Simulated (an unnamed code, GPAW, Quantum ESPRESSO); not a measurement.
# Monolayer T-SnO2: surface electronic structure, part 2 of 6

Wanted: the bands by layer, the work function or ionisation potential, and valence spectra of monolayer T-SnO2. Spin–orbit coupling is left out of the bands unless a step names it.

unnamed code, Quantum ESPRESSO 7.5 and GPAW 26.7.0; DFT, LDA, plane-wave PAW, default files, scalar-relativistic (the session's first sound run).

So far, gap on the k-mesh (eV): step 2 (the crystal that the slab is cut from) 1.77.

## (4) Layer-resolved bands, DOS and potential

The main run: bands along the zone's path, the projected DOS and the planar potential.

Contents of input.yaml:

```yaml
crystal:
  lattice:
    - [3.1587969783, 0.0, 0.0]
    - [-1.5793984891, 2.7355984286, 0.0]
    - [0.0, 0.0, 17.0307466749]
  atoms:
    - { symbol: O, position: [0.0, 0.0, 0.558413074] }
    - { symbol: Sn, position: [0.3333333333, 0.6666666667, 0.5] }
    - { symbol: O, position: [0.6666666667, 0.3333333333, 0.441586926] }
kpoints:
  mp_grid: { grid: [12, 12, 1] }
scf:
  occupations: { method: fermi_dirac, width: 0.02 }
  n_extra_bands: 8
hamiltonian:
  xc: lda
  pseudopotentials: { kind: paw }
output:
  forces: true
  write_potential: true
  volumetric_format: []
  efg: { contact_densities: true }
  dos:
    projected: true
    de: 0.05
    e_range: [-30, 12]
    method: { smearing: { sigma: 0.12, scheme: gaussian } }
  eigenstates:
    kpoints:
      - [0.33333333, 0.33333333, 0.0]
      - [0.31666667, 0.31666667, 0.0]
      - [0.3, 0.3, 0.0]
      - [0.28333333, 0.28333333, 0.0]
      - [0.26666667, 0.26666667, 0.0]
      - [0.25, 0.25, 0.0]
      # [... 40 more points ...]
      - [0.36666667, 0.26666667, 0.0]
      - [0.35, 0.3, 0.0]
    e_range: [-8.0, 6.0]
    unfold:
      supercell_matrix: [[1, 0, 0], [0, 1, 0], [0, 0, 1]]
      layers:
        axis: 3
        edges: [0.206718, 0.412228, 0.46477, 0.53523, 0.587772, 0.793282]
```

Launch:

```sh
> dft run input.yaml --threads 4 --pin off --max-ram 12288MiB --backend cpu --events-out ev --progress --plain --runs-dir out
```

Numbers of over 12 decimals in the logs are rounded to 6 here.

The log of the run:

```text
[...]
Crystal: 3 atoms, lattice volume = 147.166 Å³
Basis set: ecut = 420 eV, 2841 PW (Γ)
Bands: 21, of which v1, the nominal top of the filled ones, is band 13 counted from 1 (12 counted from 0)
Symmetry: 12 space group operations
[...]
k-points: 19 of 144
[...]
SCF iter   1: F=—  HF=-6989.487981 eV  |F-HF|=—  |Δ(HF+E_count)|=         —  Δρ=9.18e-3  dr2=1.06e-1  ethr=1.77e-3  ⟨swp⟩=9.3  Hψ=2691  notcnv=0  defer=1
[...]
SCF iter   8: F=-6989.456208 eV  HF=-6989.456208 eV  |F-HF|=9.62e-9  |Δ(HF+E_count)|=   5.05e-8  Δρ=2.77e-6  dr2=8.92e-9  ethr=3.85e-10  ⟨swp⟩=13.0  Hψ=2989  notcnv=0
SCF 1 converged in 8 iterations: F = -6989.456208 eV  dr2 = 8.92e-9
[...]
NSCF: frozen V_eff on 48 k-points
[...]
SCF converged after 8 iterations
Free energy (F): -6989.456208 eV
[...]
Internal energy: -6989.456208 eV  (E = F + TS)
E sigma→0 (E₀):  -6989.456208 eV
Fermi energy:    -3.013596 eV
[...]
--- Forces (eV/Å), atoms counted from 1 ---
  atom   1  O     -0.00000000     0.00000000     0.01941654
  atom   2  Sn     0.00000000     0.00000000     0.00000000
  atom   3  O      0.00000000    -0.00000000    -0.01941654
  max |Σ_I F_I| component: 9.26e-29 eV/Å
[...]
atom   1  O  V_zz =    -6.747764   η = 0.0000   by run symmetry: allowed
            electrostatic potential = -612.005941 V   contact ρ = 2126.590628 e/Å³
  atom   2  Sn V_zz =   +12.609933   η = 0.0000   by run symmetry: allowed
            electrostatic potential = -8159.305277 V   contact ρ = 1231327.306784 e/Å³
  atom   3  O  V_zz =    -6.747764   η = 0.0000   by run symmetry: allowed
            electrostatic potential = -612.005941 V   contact ρ = 2126.590628 e/Å³
--- Band table (eV; the first three rows and the last of 19) ---
  k-point 0: bands = [... 9 lower, -5.7496, -5.2044, -5.1924, -5.1924, -1.5702, 1.4239, 3.9210, 4.0466, ... 4 higher]
  k-point 1: bands = [... 9 lower, -5.9405, -5.5133, -5.1126, -4.9263, -1.2018, 1.6850, 4.0315, 4.1900, ... 4 higher]
  k-point 2: bands = [... 9 lower, -6.3416, -5.7438, -5.0028, -4.7983, -0.3692, 2.2843, 4.3129, 4.6237, ... 4 higher]
  k-point 18: bands = [... 9 lower, -8.2120, -7.2624, -4.6641, -4.6641, 2.2359, 5.5623, 6.1361, 6.1361, ... 4 higher]
```

Elapsed: 2.8 s, on 4 threads of AMD EPYC 7R13 (Zen 3), shared host; peak memory 0.57 GiB.

This step gave:

| Quantity | Value |
| --- | --- |
| free energy | -6989.4562 eV |
| Fermi energy | -3.014 eV |
| gap on the k-mesh | 2.939 eV |
| share of occupied states in no projected shell | 0.0053 of the occupied states in the window |
| ionisation potential, upper face | 8.693 eV |
| upper vacuum level less the lowest empty level (Kohn–Sham affinity) | 5.754 eV |
| ionisation potential, lower face | 8.693 eV |

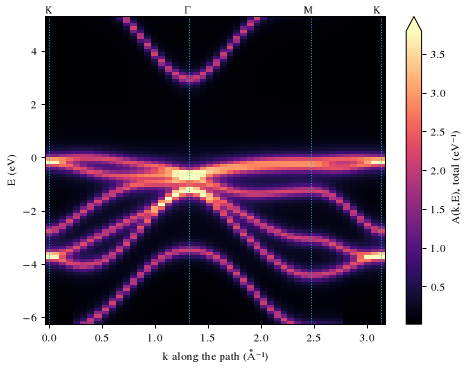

A(k,E), total over k along the path and E. Zero: valence-band maximum.

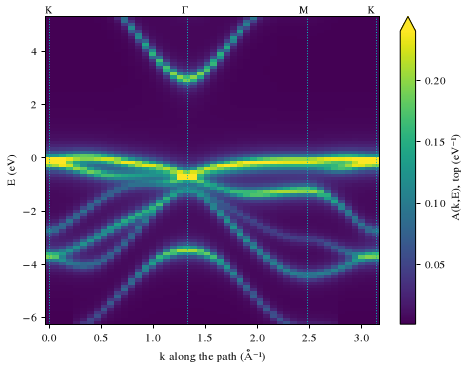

A(k,E), top over k along the path and E. Zero: valence-band maximum.

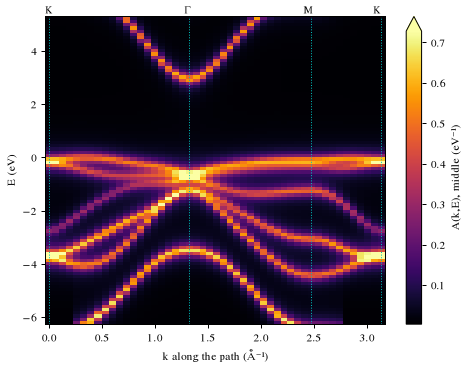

A(k,E), middle over k along the path and E. Zero: valence-band maximum.

Peaks of A(k,E) at the labelled points: for each region the eleven nearest the zero at most, each over 6 % of that point's highest, and the highest may be left out; weight and spread sum the levels within three half widths or 0.3 eV, so near peaks share levels. Peaks of the spectral function:

| point | weight on | E (eV) | A (1/eV) | weight near the peak | rms spread of levels (eV) |
| --- | --- | --- | --- | --- | --- |
| K | total | -3.7 | 4.303 | 2 | 0 |
| K | total | -2.74 | 2.231 | 1 | 0 |
| K | total | -0.16 | 4.243 | 2 | 0 |
| K | top | -3.7 | 0.204 | 0.095 | 0 |
| K | top | -2.76 | 0.091 | 0.04 | 0 |
| K | top | -0.16 | 0.38 | 0.18 | 0 |
| K | middle | -3.7 | 1.195 | 0.56 | 0 |
| K | middle | -2.76 | 0.274 | 0.115 | 0 |
| K | middle | -0.16 | 0.87 | 0.41 | 0 |
| Γ | total | -3.48 | 2.161 | 1 | 0 |
| Γ | total | -1.24 | 4.685 | 2 | 0 |
| Γ | total | -0.68 | 6.654 | 3 | 0.006 |
| Γ | total | 2.94 | 2.144 | 1 | 0 |
| Γ | top | -3.48 | 0.21 | 0.098 | 0 |
| Γ | top | -1.22 | 0.124 | 0.046 | 0 |
| Γ | top | -0.68 | 0.367 | 0.17 | 0.005 |
| Γ | top | 2.94 | 0.209 | 0.098 | 0 |
| Γ | middle | -3.48 | 0.675 | 0.315 | 0 |
| Γ | middle | -1.24 | 0.682 | 0.28 | 0 |
| Γ | middle | -0.68 | 1.294 | 0.591 | 0.006 |
| Γ | middle | 2.94 | 0.605 | 0.283 | 0 |
| M | total | -4.42 | 2.17 | 1 | 0 |
| M | total | -3.06 | 2.178 | 1 | 0 |
| M | total | -1.24 | 2.239 | 1 | 0 |
| M | total | -0.32 | 2.923 | 2 | 0.109 |
| M | total | -0.16 | 2.911 | 2 | 0.109 |
| M | top | -4.42 | 0.104 | 0.048 | 0 |
| M | top | -3.06 | 0.046 | 0.02 | 0 |
| M | top | -1.24 | 0.211 | 0.097 | 0 |
| M | top | -0.12 | 0.247 | 0.134 | 0.09 |
| M | middle | -4.42 | 0.506 | 0.233 | 0 |
| M | middle | -3.06 | 0.53 | 0.244 | 0 |
| M | middle | -1.24 | 0.499 | 0.225 | 0 |
| M | middle | -0.14 | 0.638 | 0.371 | 0.101 |

The DOS has structure finer than the step of the table below, so its rows give means over 2.5 eV, whole bins alone (the curve runs from -22.2 to 11.3 eV). Peaks (eV: height): total -20.23: 4.01, -19.23: 17.8, -1.33: 3.93, -0.13: 6.23; O 2p -4.03: 2.06, -1.33: 3.57, -0.43: 5.74, -0.13: 6.08; Sn 5p 7.77: 1.10, 9.37: 1.12, 10.27: 0.876, 10.67: 1.20; Sn 5s -6.43: 0.798, 5.47: 0.548, 5.87: 0.959, 6.27: 0.618; O 2s -17.13: 0.801, -16.73: 1.21, -15.73: 0.771, -14.63: 2.57.

Table of DOS by E, zero at the valence-band maximum; means over each step; values in states/eV/cell:

| E (eV) | total | O 2p | Sn 5p | Sn 5s | O 2s | Sn 4d |
| --- | --- | --- | --- | --- | --- | --- |
| -20.0 | 4.00 | 0.0388 | 0.0250 | 0.0112 | 0.161 | 3.76 |
| -17.5 | 0.643 | 0.0120 | 0.116 | 0.0622 | 0.392 | 0.0579 |
| -15.0 | 0.958 | 0.00771 | 0.0911 | 0.0122 | 0.702 | 0.141 |
| -12.5 | 0 | 0 | 0 | 0 | 0 | 0 |
| -10.0 | 0 | 0 | 0 | 0 | 0 | 0 |
| -7.5 | 0.281 | 0.151 | 1.6e-4 | 0.116 | 0.0110 | 0.00131 |
| -5.0 | 0.957 | 0.601 | 0.110 | 0.154 | 0.0786 | 0.00443 |
| -2.5 | 1.72 | 1.43 | 0.204 | 0.00952 | 0.0511 | 0.0110 |
| 0.0 | 1.84 | 1.77 | 0.0201 | 0.00144 | 0.00486 | 0.0195 |
| 2.5 | 0.0415 | 0.0134 | 0.00124 | 0.0191 | 0.00643 | 6.4e-5 |
| 5.0 | 0.626 | 0.248 | 0.0348 | 0.274 | 0.0433 | 5.1e-4 |
| 7.5 | 0.912 | 0.138 | 0.479 | 0.0901 | 0.0814 | 5.5e-4 |
| 10.0 | 2.07 | 0.170 | 0.605 | 0.0346 | 0.0421 | 5.7e-4 |

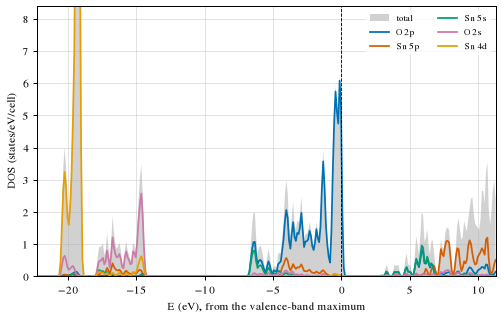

DOS against E. The peaks of deep states run off the scale.

Simulated valence spectra by photon energy, shown to 13 eV, since a deeper line would dwarf them at some energies; the 100 % can be that line's tail at the edge; this run's widths, added to any smearing of the DOS itself: Gaussian 0.45 eV, Lorentzian 0.05 eV plus 0.08 an eV of depth. Table of intensity by binding energy, zero at the valence-band maximum; values in % of the maximum within 13 eV:

| binding energy (eV) | 21.2 eV | 100 eV | 1486.7 eV | 5414.7 eV | 5950 eV |
| --- | --- | --- | --- | --- | --- |
| -1 | 1.09 | 1.23 | 6.17 | 3.35 | 3.05 |
| 0 | 71.0 | 71.0 | 65.9 | 22.3 | 19.8 |
| 1 | 35.5 | 35.7 | 47.4 | 23.9 | 22.0 |
| 2 | 26.3 | 26.4 | 42.7 | 28.5 | 26.8 |
| 3 | 29.8 | 30.0 | 60.7 | 47.6 | 45.2 |
| 4 | 27.2 | 28.5 | 79.1 | 72.8 | 70.0 |
| 5 | 7.41 | 8.96 | 43.0 | 49.1 | 48.3 |
| 6 | 9.57 | 11.6 | 63.3 | 88.3 | 88.1 |
| 7 | 3.62 | 4.53 | 32.4 | 38.6 | 38.2 |
| 8 | 0.724 | 1.32 | 19.5 | 13.3 | 12.5 |
| 9 | 0.352 | 1.03 | 21.3 | 12.3 | 11.2 |
| 10 | 0.219 | 1.08 | 25.9 | 14.1 | 12.8 |
| 11 | 0.152 | 1.33 | 33.6 | 17.9 | 16.2 |
| 12 | - | 1.91 | 47.0 | 25.1 | 22.7 |

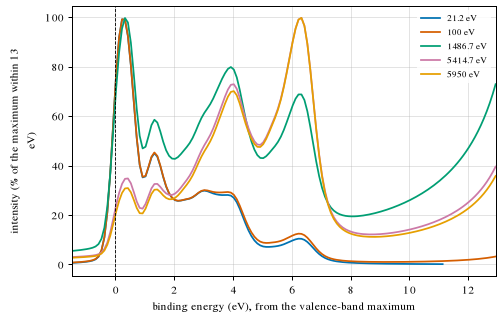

Intensity, plotted against binding energy.

Maxima picked by a test of local sharpness, so broad peaks and shoulders can be missing; peaks within 0.45 eV of a curve's cut are left out. Valence peaks, by row:

| photon energy (eV) | binding energy (eV) | height (% of the maximum within 13 eV) | main shell | its share (%) |
| --- | --- | --- | --- | --- |
| 21.2 | 6.255 | 10.47 | O 2p | 99.44 |
| 21.2 | 3.005 | 29.87 | O 2p | 95.64 |
| 21.2 | 1.355 | 45.02 | O 2p | 98.52 |
| 21.2 | 0.2548 | 100 | O 2p | 99.85 |
| 100 | 19.4 | 50.2 | Sn 4d | 92.19 |
| 100 | 14.85 | 17.75 | O 2s | 77.16 |
| 100 | 6.255 | 12.5 | O 2p | 82.6 |
| 100 | 3.055 | 30.09 | O 2p | 94.03 |
| 100 | 1.355 | 45.34 | O 2p | 96.99 |
| 100 | 0.2548 | 100 | O 2p | 99 |
| 1487 | 19.35 | 2269 | Sn 4d | 98.55 |
| 1487 | 14.9 | 311.4 | Sn 4d | 57.37 |
| 1487 | 6.305 | 69.02 | Sn 5s | 56.65 |
| 1487 | 3.955 | 79.84 | Sn 5p | 27.17 |
| 1487 | 1.355 | 58.66 | O 2p | 42.01 |
| 1487 | 0.3548 | 100 | O 2p | 54.39 |
| 5415 | 19.35 | 1085 | Sn 4d | 97.59 |
| 5415 | 14.9 | 178.8 | Sn 4d | 47.32 |
| 5415 | 6.305 | 100 | Sn 5s | 85.25 |
| 5415 | 4.005 | 73.08 | Sn 5p | 43.76 |
| 5415 | 1.405 | 32.78 | Sn 5p | 42.88 |
| 5415 | 0.4048 | 35.02 | Sn 4d | 56.97 |
| 5950 | 19.35 | 962.1 | Sn 4d | 97.43 |
| 5950 | 14.9 | 163 | Sn 4d | 45.96 |
| 5950 | 6.305 | 100 | Sn 5s | 86.65 |
| 5950 | 4.005 | 70.27 | Sn 5p | 44.16 |
| 5950 | 1.405 | 30.48 | Sn 5p | 44.73 |
| 5950 | 0.4048 | 31.09 | Sn 4d | 56.8 |

From the valence-band maximum. The planar mean, electrostatic potential by z:

| z (Å) | planar mean, electrostatic potential (eV) |
| --- | --- |
| 0 | 8.69 |
| 1 | 8.69 |
| 2 | 8.69 |
| 3 | 8.69 |
| 4 | 8.69 |
| 5 | 8.69 |
| 6 | 8.58 |
| 7 | 3.73 |
| 8 | -6.44 |
| 9 | -5.98 |
| 10 | 3.15 |
| 11 | 8.57 |
| 12 | 8.69 |
| 13 | 8.69 |
| 14 | 8.69 |
| 15 | 8.69 |
| 16 | 8.69 |

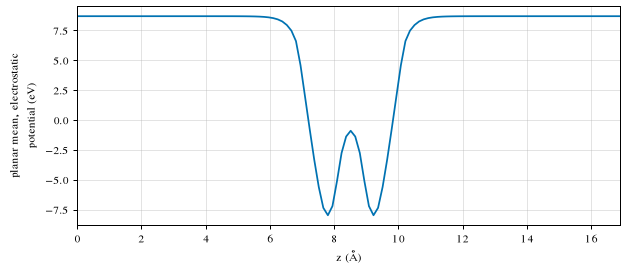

Planar mean, electrostatic potential against z.

The intensity has structure finer than the step of the table below, so its rows give means over 2.5 eV, whole bins alone (the curve runs from -22.2 to 1.47 eV). Peaks (eV: height): O K -0.33: 99.4; O K, E along x -0.43: 76.0; O K, E along y -0.43: 76.0; O K, E along z -0.13: 180.

Shapes are the site's partial DOS without matrix elements, which overweights lines from ligand s bands. The intensity by emission energy less the core level's binding energy, zero at the valence-band maximum; means over each step; values in % of the unpolarised maximum:

| emission energy less the core level's binding energy (eV) | O K | O K, E along x | O K, E along y | O K, E along z |
| --- | --- | --- | --- | --- |
| -20.0 | 0.625 | 0.569 | 0.569 | 0.737 |
| -17.5 | 0.437 | 0.343 | 0.343 | 0.624 |
| -15.0 | 0.302 | 0.290 | 0.290 | 0.327 |
| -12.5 | 0.200 | 0.225 | 0.225 | 0.150 |
| -10.0 | 0.366 | 0.443 | 0.443 | 0.213 |
| -7.5 | 3.64 | 5.02 | 5.02 | 0.874 |
| -5.0 | 14.6 | 17.5 | 17.5 | 8.81 |
| -2.5 | 33.1 | 37.2 | 37.2 | 25.1 |
| 0.0 | 43.8 | 32.0 | 32.0 | 67.5 |

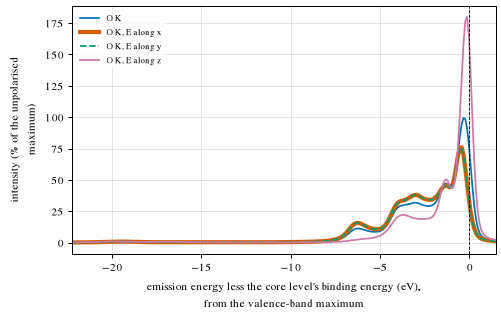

Intensity against emission energy less the core level's binding energy.

Shapes are the site's partial DOS without matrix elements, which overweights lines from ligand s bands. Emission peaks, by row:

| line | energy (eV) | height (%) |
| --- | --- | --- |
| O K | -6.255 | 11.27 |
| O K | -3.005 | 31.81 |
| O K | -1.305 | 47.34 |
| O K | -0.3048 | 100 |
| O K, E along x | -6.255 | 15.68 |
| O K, E along x | -3.005 | 38.11 |
| O K, E along x | -1.305 | 45.68 |
| O K, E along x | -0.4548 | 76.71 |
| O K, E along y | -6.255 | 15.68 |
| O K, E along y | -3.005 | 38.11 |
| O K, E along y | -1.305 | 45.68 |
| O K, E along y | -0.4548 | 76.71 |
| O K, E along z | -3.705 | 22.17 |
| O K, E along z | -1.305 | 50.66 |
| O K, E along z | -0.1548 | 181.3 |

The broadened DOS, unweighted empty DOS has structure finer than the step of the table below, so its rows give means over 0.5 eV, whole bins alone (the curve runs from -0.930 to 10.7 eV). Peaks (eV: height): 5.97: 1.41, 7.67: 1.20.

Table of broadened DOS, unweighted empty DOS by E, zero at the valence-band maximum; means over each step:

| E (eV) | broadened DOS, unweighted empty DOS (states/eV/cell) |
| --- | --- |
| 2.0 | 5.1e-5 |
| 2.5 | 0.00744 |
| 3.0 | 0.0858 |
| 3.5 | 0.148 |
| 4.0 | 0.227 |
| 4.5 | 0.253 |
| 5.0 | 0.384 |
| 5.5 | 0.855 |
| 6.0 | 1.33 |
| 6.5 | 0.957 |
| 7.0 | 0.580 |
| 7.5 | 1.04 |
| 8.0 | 0.873 |
| 8.5 | 1.14 |
| 9.0 | 1.56 |
| 9.5 | 1.95 |
| 10.0 | 1.88 |

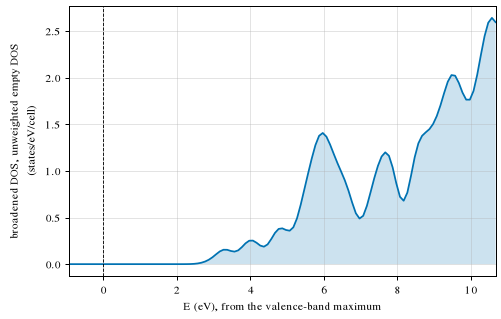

Broadened DOS, unweighted empty DOS, plotted against E.

Recipe: projected DOS times atomic cross section and asymmetry factor (unpolarised light, 54.7° from the beam), occupied states only, Fermi edge at 20 K, a Lorentzian width of 0.05 eV growing by 0.08 eV per eV of binding energy, and a resolution of 0.45 eV. Each atom is damped by exp[−depth/(λ cos θ)], θ = 45° from the normal, λ from the universal curve. Curves are cut 10 eV under the photon energy, above any shell that the free atom's threshold puts out of reach, or at the lower edge of the window: 11.2 eV at 21.2 eV, 22.3 eV at 100 eV, 22.3 eV at 1486.7 eV, 22.3 eV at 5414.7 eV and 22.3 eV at 5950 eV. Matrix elements of the solid and inelastic losses aren't modelled, nor non-dipole terms, which matter above 3 keV.

Share of each shell in the spectrum's area (%), by photon energy:

| shell | 21.2 eV | 100 eV | 1486.7 eV | 5414.7 eV | 5950 eV |
| --- | --- | --- | --- | --- | --- |
| O 2s | 0.0 | 15.9 | 8.0 | 10.0 | 10.2 |
| O 2p | 98.0 | 50.4 | 1.6 | 0.5 | 0.5 |
| Sn 5s | 0.0 | 0.5 | 1.4 | 5.8 | 6.5 |
| Sn 5p | 1.9 | 0.3 | 1.3 | 3.7 | 3.9 |
| Sn 4d | 0.0 | 32.9 | 87.8 | 80.1 | 78.8 |

Regions along c: top from 10.0 to 13.5 Å, middle from 7.9 to 9.1 Å.

States with weight above 0.08 nearest the zero at K of the zone, within the window kept, -6.5 to 5.3 eV (levels that the program groups as degenerate share a row):

| E (eV) | weight, total | weight, top | weight, middle |
| --- | --- | --- | --- |
| -3.70 | 2.00 | 0.10 | 0.56 |
| -2.75 | 1.00 | 0.04 | 0.12 |
| -0.15 | 2.00 | 0.18 | 0.41 |

States with weight above 0.08 nearest the zero at Γ of the zone, within the window kept, -6.5 to 5.3 eV (levels that the program groups as degenerate share a row):

| E (eV) | weight, total | weight, top | weight, middle |
| --- | --- | --- | --- |
| -3.49 | 1.00 | 0.10 | 0.32 |
| -1.24 | 2.00 | 0.05 | 0.28 |
| -0.70 | 1.00 | 0.12 | 0.26 |
| -0.68 | 2.00 | 0.05 | 0.33 |
| 2.94 | 1.00 | 0.10 | 0.28 |

States with weight above 0.08 nearest the zero at M of the zone, within the window kept, -6.5 to 5.3 eV (levels that the program groups as degenerate share a row):

| E (eV) | weight, total | weight, top | weight, middle |
| --- | --- | --- | --- |
| -6.43 | 1.00 | 0.03 | 0.34 |
| -4.42 | 1.00 | 0.05 | 0.23 |
| -3.07 | 1.00 | 0.02 | 0.24 |
| -1.24 | 1.00 | 0.10 | 0.23 |
| -0.34 | 1.00 | 0.03 | 0.11 |
| -0.13 | 1.00 | 0.10 | 0.26 |

The largest force component on a free atom is 0.019 eV/Å, so the atoms are at rest for these settings too.

[end of part 2 of 6]

[Logs are printed without paths, hosts, clocks, repeated set-up lines and the standing remarks that a program may print on its own settings, such as how far it seeks lower states.]

[Hosts, paths, dates, database ids (printed as entryN), source tags and the programs' standing remarks are cut or masked in the printed files.]

[Maps of the electrostatic potential energy from the unnamed code leave out the sawtooth potential of an applied field or a dipole correction, so their vacuum need not be flat; work functions include it.]
